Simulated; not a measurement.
# C2HClF2Zr: one molecule under many settings, part 2 of 2

Gaussian basis; the settings change from run to run. Earlier steps stand in the parts before.

## 7. wB97/def2-mTZVP

Set apart from the defaults: charge -1, multiplicity 2, a point charge of 0.50 e beside it, the search for lower states set to off.

File in.yaml:

```yaml
crystal:
  periodic: [false, false, false]
  atoms:
    - {symbol: C, position_ang: [1.694350, -0.989679, 1.071175]}
    - {symbol: C, position_ang: [0.778304, -0.463976, 0.470649]}
    - {symbol: Zr, position_ang: [-0.848843, 0.462938, -0.619315]}
    - {symbol: F, position_ang: [-2.024903, -0.884533, -1.213578]}
    - {symbol: F, position_ang: [-0.137925, 1.377542, -2.105924]}
    - {symbol: Cl, position_ang: [-1.960168, 1.949075, 0.797783]}
    - {symbol: H, position_ang: [2.499184, -1.451376, 1.599201]}
basis:
  gaussian: {orbitals: def2-mTZVP, point_charges: [{charge: 0.50, position_ang: [7.430, 0.294, 0.719]}]}
total_charge: -1
magnetization: {spin_polarized: true, initial_magnetization: 1}
hamiltonian: {xc: {name: wB97}}
scf: {lower_state_search: off}
```

Run with:

```sh
$ dft run in.yaml --threads 4 --pin off --events-out ev --progress --plain --max-ram 10444MiB
```

Log:

```text
Functional definition: wB97
  name "wB97"
  cite "Chai & Head-Gordon, J. Chem. Phys. 128, 084106 (2008) doi:10.1063/1.2834918"
  cite "Becke, J. Chem. Phys. 107, 8554 (1997) doi:10.1063/1.475007"
  parameter omega = 0.4/bohr
  parameter cx1 = 1.13116
  parameter cx2 = -2.74915
  parameter cx3 = 12.0900
  parameter cx4 = -5.71642
  parameter css1 = -2.55352
  parameter css2 = 11.8926
  parameter css3 = -26.9452
  parameter css4 = 17.0927
  parameter cos1 = 3.99051
  parameter cos2 = -17.0066
  parameter cos3 = 1.07292
  parameter cos4 = 8.88211
  # The coefficients of nought are those of the uniform gas.
  exchange = spin_sum(e_x_unif_sr(omega)*poly(b97_u_x, 1, cx1, cx2, cx3, cx4)) + exact_x_lr(omega)
  correlation = spin_sum(e_c_pw_same_spin*poly(b97_u_same, 1, css1, css2, css3, css4))
      + integral(e_c_pw_opposite_spin*poly(b97_u_opposite, 1, cos1, cos2, cos3, cos4))
these checks for a lower state are left out or cut short: stability, starts, cluster_reference, orbital_swaps, neighbouring_geometries, increment
1248 factors; their error is unknown
435 factors; integrals over basis functions are off by at most 3.3e-5 eV
mean field evaluation 1: about -21327.7492 eV, gradient 3.5e1 eV
mean field evaluation 2: about -21322.7940 eV, gradient 5.2e1 eV
mean field evaluation 4: about -21334.9767 eV, gradient 3.2e0 eV
mean field evaluation 8: about -21335.1445 eV, gradient 1.7e-1 eV
mean field evaluation 16: about -21335.1315 eV, gradient 1.3e-2 eV
mean field evaluation 32: about -21335.1316 eV, gradient 5.0e-4 eV
mean field -21335.13160340 eV, -784.0516249535 hartree, gradient 2.5e-6 eV, S^2 0.760726; 0 other end points of the search recorded, 0 dependent functions left out
reference -21335.13158525 eV, -784.0516242864 hartree; 31, 30 occupied and 103, 104 virtual orbitals, 1248 factors
Total energy: -21335.13158525 eV, -784.0516242864 hartree
Checks for a lower state left out: stability, starts, cluster_reference, orbital_swaps, neighbouring_geometries, increment
```

Run time: 6.5 s. Hardware: 4 threads of Intel Xeon at 2.80GHz, shared host; peak memory 0.29 GiB.

⟨S²⟩ 0.761.

## 8. LC-wPBE/STO-3G

Set apart from the defaults: coordinates scaled by 1.05, the search for lower states set to light.

File in.yaml:

```yaml
crystal:
  periodic: [false, false, false]
  atoms:
    - {symbol: C, position_ang: [1.779068, -1.039163, 1.124734]}
    - {symbol: C, position_ang: [0.817219, -0.487175, 0.494181]}
    - {symbol: Zr, position_ang: [-0.891285, 0.486085, -0.650281]}
    - {symbol: F, position_ang: [-2.126148, -0.928760, -1.274257]}
    - {symbol: F, position_ang: [-0.144822, 1.446419, -2.211220]}
    - {symbol: Cl, position_ang: [-2.058176, 2.046529, 0.837672]}
    - {symbol: H, position_ang: [2.624143, -1.523945, 1.679161]}
basis:
  gaussian: {orbitals: STO-3G}
hamiltonian: {xc: {name: LC-wPBE}}
scf: {lower_state_search: light}
output: {forces: true}
```

Launched as before.

Log:

```text
Functional definition: LC-wPBE
  name "LC-wPBE"
  cite "Vydrov & Scuseria, J. Chem. Phys. 125, 234109 (2006) doi:10.1063/1.2409292"
  cite "Heyd & Scuseria, J. Chem. Phys. 120, 7274 (2004) doi:10.1063/1.1668634"
  cite "Ernzerhof & Perdew, J. Chem. Phys. 109, 3313 (1998) doi:10.1063/1.476928"
  cite "Perdew, Burke & Ernzerhof, Phys. Rev. Lett. 77, 3865 (1996) doi:10.1103/PhysRevLett.77.3865"
  parent pbe
  parameter omega = 0.4/bohr
  exchange = pbe_x_sr(omega) + exact_x_lr(omega)
  correlation = pbe_c
717 factors; integrals over basis functions are off by at most 5.9e-5 eV
247 factors; integrals over basis functions are off by at most 1.2e-6 eV
mean field evaluation 1: about -115158.3401 eV, gradient 3.4e1 eV
mean field evaluation 2: about -115155.4490 eV, gradient 5.6e1 eV
mean field evaluation 4: about -115163.2141 eV, gradient 3.2e0 eV
mean field evaluation 8: about -115163.0971 eV, gradient 1.2e-1 eV
mean field -115163.09716369 eV, -4232.1657604147 hartree, gradient 5.0e-5 eV, S^2 0.000000; 0 other end points of the search recorded, 0 dependent functions left out
the calculation of the forces begins
reference -115163.09716369 eV, -4232.1657604149 hartree; 44, 44 occupied and 13, 13 virtual orbitals, 717 factors
Total energy: -115163.09716369 eV, -4232.1657604149 hartree
Atom 0 at     1.779068    -1.039163     1.124734 Å, force    -3.979037     2.280374    -2.616532 eV/Å
Atom 1 at     0.817219    -0.487175     0.494181 Å, force     3.743456    -2.207355     2.297825 eV/Å
Atom 2 at    -0.891285     0.486085    -0.650281 Å, force    -0.714536    -0.231005    -2.097392 eV/Å
Atom 3 at    -2.126148    -0.928760    -1.274257 Å, force     2.747668     3.132112     1.321238 eV/Å
Atom 4 at    -0.144822     1.446419    -2.211220 Å, force    -1.670491    -2.164104     3.410395 eV/Å
Atom 5 at    -2.058176     2.046529     0.837672 Å, force     1.088168    -1.513604    -1.535545 eV/Å
Atom 6 at     2.624143    -1.523945     1.679161 Å, force    -1.215229     0.703582    -0.779989 eV/Å
Dipole moment:     0.130533    -0.291916    -0.464184 e Å
```

Run time: 1.1 s. Hardware: 4 threads of Intel Xeon at 2.80GHz, shared host.

Largest force 5.280 eV/Å, dipole 2.71 D.

## 9. revPBE0/def2-TZVP

File in.yaml:

```yaml
crystal:
  periodic: [false, false, false]
  atoms:
    - {symbol: C, position_ang: [1.694350, -0.989679, 1.071175]}
    - {symbol: C, position_ang: [0.778304, -0.463976, 0.470649]}
    - {symbol: Zr, position_ang: [-0.848843, 0.462938, -0.619315]}
    - {symbol: F, position_ang: [-2.024903, -0.884533, -1.213578]}
    - {symbol: F, position_ang: [-0.137925, 1.377542, -2.105924]}
    - {symbol: Cl, position_ang: [-1.960168, 1.949075, 0.797783]}
    - {symbol: H, position_ang: [2.499184, -1.451376, 1.599201]}
basis:
  gaussian: {orbitals: def2-TZVP}
hamiltonian: {xc: {name: revPBE0}}
output: {forces: true}
```

The command is unchanged.

Log:

```text
Functional definition: revPBE0
  name "revPBE0"
  cite "Zhang & Yang, Phys. Rev. Lett. 80, 890 (1998) doi:10.1103/PhysRevLett.80.890"
  cite "Adamo & Barone, J. Chem. Phys. 110, 6158 (1999) doi:10.1063/1.478522"
  cite "Perdew, Burke & Ernzerhof, Phys. Rev. Lett. 77, 3865 (1996) doi:10.1103/PhysRevLett.77.3865"
  parameter a = 0.25
  parameter kappa = 1.245
  parameter beta = 0.06672455060314922
  exchange = (1 - a)*pbe_x(kappa = kappa, mu = beta*pi^2/3) + a*exact_x
  correlation = pbe_c(beta = beta)
1383 factors; their error is unknown
mean field evaluation 1: about -21321.0664 eV, gradient 7.0e1 eV
mean field evaluation 2: about -21275.8989 eV, gradient 1.7e2 eV
mean field evaluation 4: about -21329.3945 eV, gradient 2.0e1 eV
mean field evaluation 8: about -21330.3610 eV, gradient 7.4e-2 eV
mean field evaluation 16: about -21330.4485 eV, gradient 2.2e-4 eV
mean field -21330.44848175 eV, -783.8795234070 hartree, gradient 5.0e-5 eV, S^2 0.000000; 0 other end points of the search recorded, 0 dependent functions left out
the calculation of the forces begins
reference -21330.44854795 eV, -783.8795258397 hartree; 30, 30 occupied and 177, 177 virtual orbitals, 1383 factors
Total energy: -21330.44854795 eV, -783.8795258397 hartree
Atom 0 at     1.694350    -0.989679     1.071175 Å, force     0.162259    -0.093526     0.105422 eV/Å
Atom 1 at     0.778304    -0.463976     0.470649 Å, force    -0.066770     0.035518    -0.051118 eV/Å
Atom 2 at    -0.848843     0.462938    -0.619315 Å, force     0.010413     0.004243     0.032465 eV/Å
Atom 3 at    -2.024903    -0.884533    -1.213578 Å, force    -0.093923    -0.104522    -0.053011 eV/Å
Atom 4 at    -0.137925     1.377542    -2.105924 Å, force     0.051817     0.070470    -0.122151 eV/Å
Atom 5 at    -1.960168     1.949075     0.797783 Å, force    -0.074065     0.093414     0.080336 eV/Å
Atom 6 at     2.499184    -1.451376     1.599201 Å, force     0.010270    -0.005597     0.008056 eV/Å
Dipole moment:     0.262891    -0.161156     0.146634 e Å
```

Run time: 2.8 s. Hardware: 4 threads of Intel Xeon at 2.80GHz, shared host; peak memory 0.58 GiB.

Largest force 0.215 eV/Å, dipole 1.64 D.

## 10. wB97/def2-TZVPD

Changes to in.yaml since step 9:

```diff
@@ -11,4 +11,3 @@
 basis:
-  gaussian: {orbitals: def2-TZVP}
-hamiltonian: {xc: {name: revPBE0}}
-output: {forces: true}
+  gaussian: {orbitals: def2-TZVPD}
+hamiltonian: {xc: {name: wB97}}
```

Same command.

Log:

```text
Functional definition: wB97
  name "wB97"
  cite "Chai & Head-Gordon, J. Chem. Phys. 128, 084106 (2008) doi:10.1063/1.2834918"
  cite "Becke, J. Chem. Phys. 107, 8554 (1997) doi:10.1063/1.475007"
  parameter omega = 0.4/bohr
  parameter cx1 = 1.13116
  parameter cx2 = -2.74915
  parameter cx3 = 12.0900
  parameter cx4 = -5.71642
  parameter css1 = -2.55352
  parameter css2 = 11.8926
  parameter css3 = -26.9452
  parameter css4 = 17.0927
  parameter cos1 = 3.99051
  parameter cos2 = -17.0066
  parameter cos3 = 1.07292
  parameter cos4 = 8.88211
  # The coefficients of nought are those of the uniform gas.
  exchange = spin_sum(e_x_unif_sr(omega)*poly(b97_u_x, 1, cx1, cx2, cx3, cx4)) + exact_x_lr(omega)
  correlation = spin_sum(e_c_pw_same_spin*poly(b97_u_same, 1, css1, css2, css3, css4))
      + integral(e_c_pw_opposite_spin*poly(b97_u_opposite, 1, cos1, cos2, cos3, cos4))
1394 factors; their error is unknown
492 factors; integrals over basis functions are off by at most 3.4e-5 eV
mean field evaluation 1: about -21326.5215 eV, gradient 6.6e1 eV
mean field evaluation 2: about -21320.2749 eV, gradient 9.9e1 eV
mean field evaluation 4: about -21334.5026 eV, gradient 3.6e0 eV
mean field evaluation 8: about -21334.5355 eV, gradient 1.3e-1 eV
mean field evaluation 16: about -21334.5197 eV, gradient 2.1e-4 eV
mean field -21334.51973946 eV, -784.0291393684 hartree, gradient 8.7e-6 eV, S^2 0.000000; 0 other end points of the search recorded, 0 dependent functions left out
reference -21334.51971976 eV, -784.0291386443 hartree; 30, 30 occupied and 219, 219 virtual orbitals, 1394 factors
Total energy: -21334.51971976 eV, -784.0291386443 hartree
```

It took 7.5 s on 4 threads of Intel Xeon at 2.80GHz, shared host; peak memory 0.61 GiB.

## 11. All runs side by side

```tsv
level	charge	multiplicity	geometry	functions	energy (eV)	time
r2SCAN0/STO-3G	0	1	relaxed	57	-115187.382	1.6 s
RPBE/ANO-RCC-VTZP	0	1	shaken	236	-118012.020	6.5 s
wB97/cc-pVTZ-DK	0	1	relaxed	245	-118022.564	8 s
r2SCAN/def2-TZVP	0	1	relaxed	207	-21332.633	3.5 s
PBE-QIDH/x2c-TZVPPall	0	1	relaxed	259	-117982.902	8 s
wB97/def2-mTZVP	-1	2	relaxed, point charge	134	-21335.132	6.5 s
LC-wPBE/STO-3G	0	1	scaled	57	-115163.097	1.1 s
revPBE0/def2-TZVP	0	1	relaxed	207	-21330.449	2.8 s
wB97/def2-TZVPD	0	1	relaxed	249	-21334.520	7.5 s
```

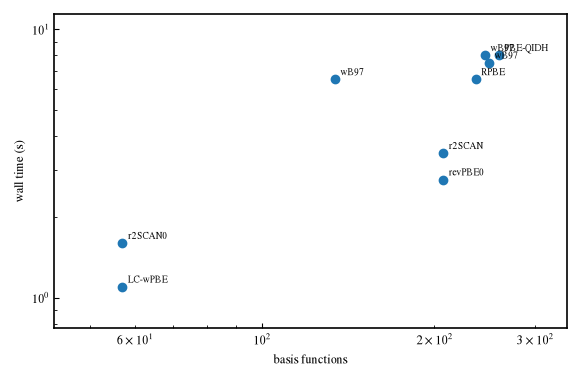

Wall time against the number of basis functions (shared host).

## 12. Summary of results

What follows sums up all 2 parts.

| quantity | value |
| --- | --- |
| runs | 9 |
| quickest | LC-wPBE/STO-3G, 1.1 s |
| slowest | PBE-QIDH/x2c-TZVPPall, 8 s |
| spread of total energies, same state and geometry | 96692.1 eV |
| dipole, same state and geometry | 1.64 to 2.23 D |

PBE-QIDH/x2c-TZVPPall took 7 times as long as LC-wPBE/STO-3G. The jobs differ in tasks and options as well as level. The totals spread over 96692 eV; they can't be compared across methods or bases. Some of these runs are scalar-relativistic and others not, which shifts the totals of all-electron atoms past neon by several eV an atom and more; core potentials, where a basis has them, take the core out of the total altogether. At the PBE0-D4/def2-TZVP geometry and in the same state, the sound runs without point charges leave forces up to 1.27 eV/Å (r2SCAN0/STO-3G), against 7.8 eV/Å where the atoms were moved.
